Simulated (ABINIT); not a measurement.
Run report: Se, optical-spectrum calculation (part 1 of 2)

The run: optical-spectrum calculation of Se (P3₁21, 3 atoms in the cell). Method and program: Kohn-Sham DFT of a periodic cell, PBE, PseudoDojo NC SR PBE v0.4.1 standard, no spin polarisation (ABINIT 10.8.3).

The structure derives from an entry of the Crystallography Open Database.

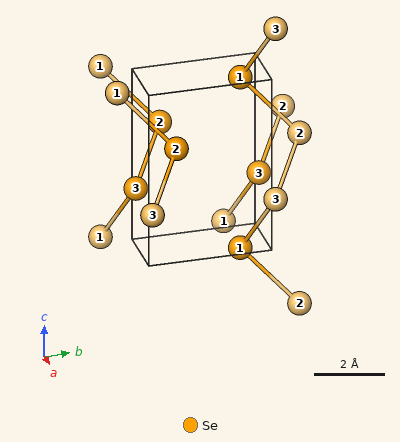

Fig. 1: The structure (ball-and-stick view of the cell of the calculation, seen at an oblique angle; neighbours outside the cell are drawn fainter; atoms are numbered from 1 in the order of the input). An atom can appear more than once, as a periodic image. Near neighbours in the periodic cell (some may lie outside the picture): Se has 2 Se at 2.37 Å.

**Input**
```
# Datasets
ndtset 3

# Pseudopotentials
pp_dirpath "./"
pseudos "Se.upf"

# Structure
acell 3*1.0 Angstrom
rprim
     4.3662000000     0.0000000000     0.0000000000
    -2.1831000000     3.7812401180     0.0000000000
     0.0000000000     0.0000000000     4.9536000000
ntypat 1
znucl 34
natom 3
typat 1 1 1
xred
   0.7746000000   0.7746000000            0.0
            0.0   0.2254000000            2/3
   0.2254000000            0.0            1/3

# Plane-wave basis
ecut 40.0

# k points
ngkpt 8 8 8
nshiftk 1
shiftk 0.0 0.0 0.5
istwfk *1

# Exchange and correlation
ixc 11

# Bands and occupations
occopt 1

# SCF cycle
nstep 80
diemac 6.0

# Output
iomode 3
prteig 0
prtebands 0

# Dataset 1: ground state
nband1 24
tolvrs1 1.0e-12
prtden1 1
prtwf1 0
kptopt1 1

# Dataset 2: empty bands at fixed density
iscf2 -2
getden2 1
nband2 36
nbdbuf2 4
tolwfr2 1.0e-12
nstep2 120
prtden2 0
kptopt2 1

# Dataset 3: wave functions and velocity matrix elements in the full zone
optdriver3 8
wfk_task3 "wfk_optics_fullbz"
getwfk3 2
nband3 32
kptopt3 1
prtevk3 1
inclvkb3 2
```

**File optic.abi**
```
&FILES
 ddkfile_1 = 'runo_DS3_1_EVK.nc',
 ddkfile_2 = 'runo_DS3_2_EVK.nc',
 ddkfile_3 = 'runo_DS3_3_EVK.nc',
 wfkfile = 'runo_DS3_WFK.nc'
/
&PARAMETERS
 broadening = 0.005512,
 domega = 0.002,
 maxomega = 0.8,
 scissor = 0.000000,
 tolerance = 0.002
/
&COMPUTATIONS
 num_lin_comp = 2,
 lin_comp = 11,33,
 num_nonlin_comp = 2,
 nonlin_comp = 333,311
/
```

Machine: 4 threads of Arm Neoverse V2, 24 GiB of memory available, shared host.

Launched with:
```bash
mpirun --bind-to none -np 4 abinit run.abi > log 2>&1
optic optic.abi > optic.log 2>&1
```

**Log**
```
.Version 10.8.3 of ABINIT
 DATASET    1 : space group P3_1 2 1 (#152); Bravais hP (primitive hexag.)
================================================================================
 Values of the parameters that define the memory need for DATASET  1.
     intxc =       0    ionmov =       0      iscf =       7    lmnmax =       6
     lnmax =       6     mgfft =      54  mpssoang =       3    mqgrid =    3001
     natom =       3  nloc_mem =       1    nspden =       1   nspinor =       1
    nsppol =       1      nsym =       6    n1xccc =    2501    ntypat =       1
    occopt =       1   xclevel =       2
       mpw =        6687          nfft =      124416          nkpt =          60
================================================================================
================================================================================

 DATASET    2 : space group P3_1 2 1 (#152); Bravais hP (primitive hexag.)
================================================================================
 Values of the parameters that define the memory need for DATASET  2.
     intxc =       0    ionmov =       0      iscf =      -2    lmnmax =       6
     lnmax =       6     mgfft =      54  mpssoang =       3    mqgrid =    3001
     natom =       3  nloc_mem =       1    nspden =       1   nspinor =       1
    nsppol =       1      nsym =       6    n1xccc =    2501    ntypat =       1
    occopt =       1   xclevel =       2
       mpw =        6687          nfft =      124416          nkpt =          60
================================================================================
================================================================================

 DATASET    3 : space group P3_1 2 1 (#152); Bravais hP (primitive hexag.)
================================================================================
 Values of the parameters that define the memory need for DATASET  3.
     intxc =       0    ionmov =       0      iscf =       7    lmnmax =       6
     lnmax =       6     mgfft =      54  mpssoang =       3    mqgrid =    3001
     natom =       3  nloc_mem =       1    nspden =       1   nspinor =       1
    nsppol =       1      nsym =       6    n1xccc =    2501    ntypat =       1
    occopt =       1   xclevel =       2
       mpw =        6687          nfft =      124416          nkpt =          60
================================================================================
================================================================================

--------------------------------------------------------------------------------
------------- Echo of variables that govern the present computation ------------
--------------------------------------------------------------------------------
 -outvars: echo values of preprocessed input variables --------
            acell      1.8897261259E+00  1.8897261259E+00  1.8897261259E+00 Bohr
              amu      7.89600000E+01
           diemac      6.00000000E+00
             ecut      4.00000000E+01 Hartree
           getden1          0
           getden2          1
           getden3          0
           getwfk1          0
           getwfk2          0
           getwfk3          2
             iscf1          7
             iscf2         -2
             iscf3          7
              ixc          11
           jdtset        1    2    3
                       outvar_i_n : Printing only first  50 k-points.
         kptrlatt        8    0    0      0    8    0      0    0    8
          kptrlen      6.60073777E+01
            natom           3
            nband1         24
            nband2         36
            nband3         32
           nbdbuf1          0
           nbdbuf2          4
           nbdbuf3          0
           ndtset           3
            ngfft          48      48      54
             nkpt          60
            nstep1         80
            nstep2        120
            nstep3         80
             nsym           6
           ntypat           1
        optdriver1          0
        optdriver2          0
        optdriver3          8
           prtden1          1
           prtden2          0
           prtden3          1
        prtebands           0
           prteig           0
           prtevk1          0
           prtevk2          0
           prtevk3          1
            prtwf1          0
            prtwf2          1
            prtwf3          1
            rprim      4.3662000000E+00  0.0000000000E+00  0.0000000000E+00
                      -2.1831000000E+00  3.7812401180E+00  0.0000000000E+00
                       0.0000000000E+00  0.0000000000E+00  4.9536000000E+00
           shiftk      0.00000000E+00  0.00000000E+00  5.00000000E-01
          spgroup         152
           tolvrs1     1.00000000E-12
           tolvrs2     0.00000000E+00
           tolvrs3     0.00000000E+00
           tolwfr1     0.00000000E+00
           tolwfr2     1.00000000E-12
           tolwfr3     0.00000000E+00
            typat      1  1  1
         wfk_task1          0
         wfk_task2          0
         wfk_task3          7
                       outvars : Printing only first  50 k-points.
           xangst      1.6910292600E+00  2.9289485954E+00  0.0000000000E+00
                      -4.9207074000E-01  8.5229152260E-01  3.3024000000E+00
                       9.8414148000E-01  0.0000000000E+00  1.6512000000E+00
            xcart      3.1955821723E+00  5.5349106822E+00  0.0000000000E+00
                      -9.2987893317E-01  1.6105975571E+00  6.2406315582E+00
                       1.8597578663E+00  0.0000000000E+00  3.1203157791E+00
             xred      7.7460000000E-01  7.7460000000E-01  0.0000000000E+00
                      -2.9814805449E-17  2.2540000000E-01  6.6666666667E-01
                       2.2540000000E-01  0.0000000000E+00  3.3333333333E-01
            znucl       34.00000

================================================================================

 chkinp: Checking input parameters for consistency, jdtset=   1.

 chkinp: Checking input parameters for consistency, jdtset=   2.

 chkinp: Checking input parameters for consistency, jdtset=   3.

================================================================================
== DATASET  1 ==================================================================

--- !DatasetInfo
iteration_state: {dtset: 1, }
dimensions: {natom: 3, nkpt: 60, mband: 24, nsppol: 1, nspinor: 1, nspden: 1, mpw: 6687, }
cutoff_energies: {ecut:  40.0, pawecutdg:  -1.0, }
electrons: {nelect:   4.80000000E+01, charge:   0.00000000E+00, occopt:   1.00000000E+00, tsmear:   1.00000000E-02, }
meta: {optdriver: 0, ionmov: 0, optcell: 0, iscf: 7, paral_kgb: 0, }
...

 Exchange-correlation functional for the present dataset will be:
  GGA: Perdew-Burke-Ernzerhof functional - ixc=11
  J.P.Perdew, K.Burke, M.Ernzerhof, PRL 77, 3865 (1996)

 Real(R)+Recip(G) space primitive vectors, cartesian coordinates (Bohr,Bohr^-1):
 R(1)=  8.2509222  0.0000000  0.0000000  G(1)=  0.1211986  0.0699740  0.0000000
 R(2)= -4.1254611  7.1455082  0.0000000  G(2)=  0.0000000  0.1399481  0.0000000
 R(3)=  0.0000000  0.0000000  9.3609473  G(3)=  0.0000000  0.0000000  0.1068268
 Unit cell volume ucvol=  5.5189368E+02 bohr^3
 Angles (23,13,12)=  9.00000000E+01  9.00000000E+01  1.20000000E+02 degrees

 getcut: wavevector=  0.0000  0.0000  0.0000  ngfft=  48  48  54
         ecut(hartree)=     40.000   => boxcut(ratio)=   2.02618

--- Pseudopotential description ------------------------------------------------
- pspini: atom type   1  psp file is ./Se.upf
  34.00000  16.00000  171031                  znucl, zion, pspdat
12 -101130 2 -1 1214                          pspcod,pspxc,lmax,lloc,mmax
     nproj     2     2     2

   4.25279791E+03                                ecore*ucvol(ha*bohr**3)
--------------------------------------------------------------------------------

================================================================================

--- !BeginCycle
iteration_state: {dtset: 1, }
solver: {iscf: 7, nstep: 80, nline: 4, wfoptalg: 0, }
tolerances: {tolvrs: 1.00E-12, }
...

     iter   Etot(hartree)      deltaE(h)  residm     vres2
 ETOT  1  -356.21126151191    -3.562E+02 2.191E+00 1.060E+03
 ETOT  2  -363.42190158600    -7.211E+00 9.322E-02 1.481E+03
 ETOT  3  -363.65293486477    -2.310E-01 1.079E-01 3.086E+02
 ETOT  4  -363.68853211881    -3.560E-02 1.024E-02 1.084E+02
 ETOT  5  -363.70535327320    -1.682E-02 4.103E-04 3.295E+00
 ETOT  6  -363.70589568541    -5.424E-04 1.250E-05 1.755E-02
 ETOT  7  -363.70589838870    -2.703E-06 8.431E-07 4.089E-03
 ETOT  8  -363.70589826635     1.224E-07 2.159E-07 5.462E-03
 ETOT  9  -363.70589909861    -8.323E-07 8.739E-09 3.159E-04
 ETOT 10  -363.70589914930    -5.069E-08 3.851E-09 1.348E-07
 ETOT 11  -363.70589914938    -8.322E-11 1.223E-10 2.732E-09
 ETOT 12  -363.70589914940    -2.422E-11 3.996E-11 8.765E-11
 ETOT 13  -363.70589914939     1.455E-11 2.331E-12 7.181E-12
 ETOT 14  -363.70589914940    -9.379E-12 5.732E-13 3.975E-13

 At SCF step   14       vres2   =  3.97E-13 < tolvrs=  1.00E-12 =>converged.

 Cartesian components of stress tensor (hartree/bohr^3)
  sigma(1 1)= -6.64720381E-05  sigma(3 2)=  0.00000000E+00
  sigma(2 2)= -6.64720381E-05  sigma(3 1)=  0.00000000E+00
  sigma(3 3)= -1.31745566E-04  sigma(2 1)=  0.00000000E+00
```
